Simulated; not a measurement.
# P_O in Al₂O₃: formation energy and charge states

P on an O site (P_O) in Al₂O₃ (R3̄c), in a supercell of 80 atoms. The energies are PBE results of an electronic-structure code, at geometries from PBEsol. Formation energies are given with chemical potentials of the pure elements. For O that is the O-rich limit. Other conditions shift all charge states alike, by an amount that depends on the compounds of P too. Each straight piece belongs to one charge state, whose charge is the slope; dots mark the transition levels.

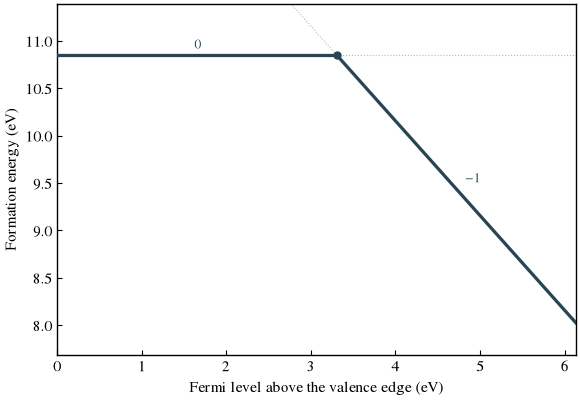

## Read from the plot

1. Which charge state is the lowest with the Fermi level 1.2 eV above the valence edge, and what does the defect cost there?
2. Where is the level ε(0/−1)?
3. Does it act as a donor or an acceptor when the Fermi level is in the middle of the gap?

## Answers

1. 0, at 10.85 eV.
2. 3.31 eV above the valence edge, which is 2.82 eV below the conduction edge.
3. Neither: it is neutral there.

Charge states from 0 to −1 were run. Charged states carry corrections for the periodic images and the potential's zero, of up to 0.08 eV. The gap of 6.13 eV is that of PBE, which is as a rule too small; with a hybrid functional levels can move by an eV or more too. P is taken from the pure element. If one of its compounds is more stable under these conditions, the defect costs more, by the same amount in every charge state.

Unless a measurement is named, the values are calculated.

Measured cost of this study's runs, whether or not they are used above, all on 2 threads of Arm Neoverse V2, shared host:

| run | level | formula | atoms | charge | k-mesh | cutoff | wall time |
| --- | --- | --- | --- | --- | --- | --- | --- |
| SCF, from a saved state | PBE | Al32PO47 | 80 | -1 | 1×1×1 | 420 eV | 30 s |
| SCF, from a saved state | PBE, spin-polarised | Al32PO47 | 80 | 0 | 1×1×1 | 420 eV | 62 s |
| SCF and bands | PBE | Al2O3 | 10 | 0 | 2×2×2 | 420 eV | 4.3 s |
| place-levels (post-processing) | PBE | Al32PO47 | 80 | 0 | – | – | 0.13 s |

Each time is that of one step. Some steps read the files of earlier runs, which need not all be listed here.
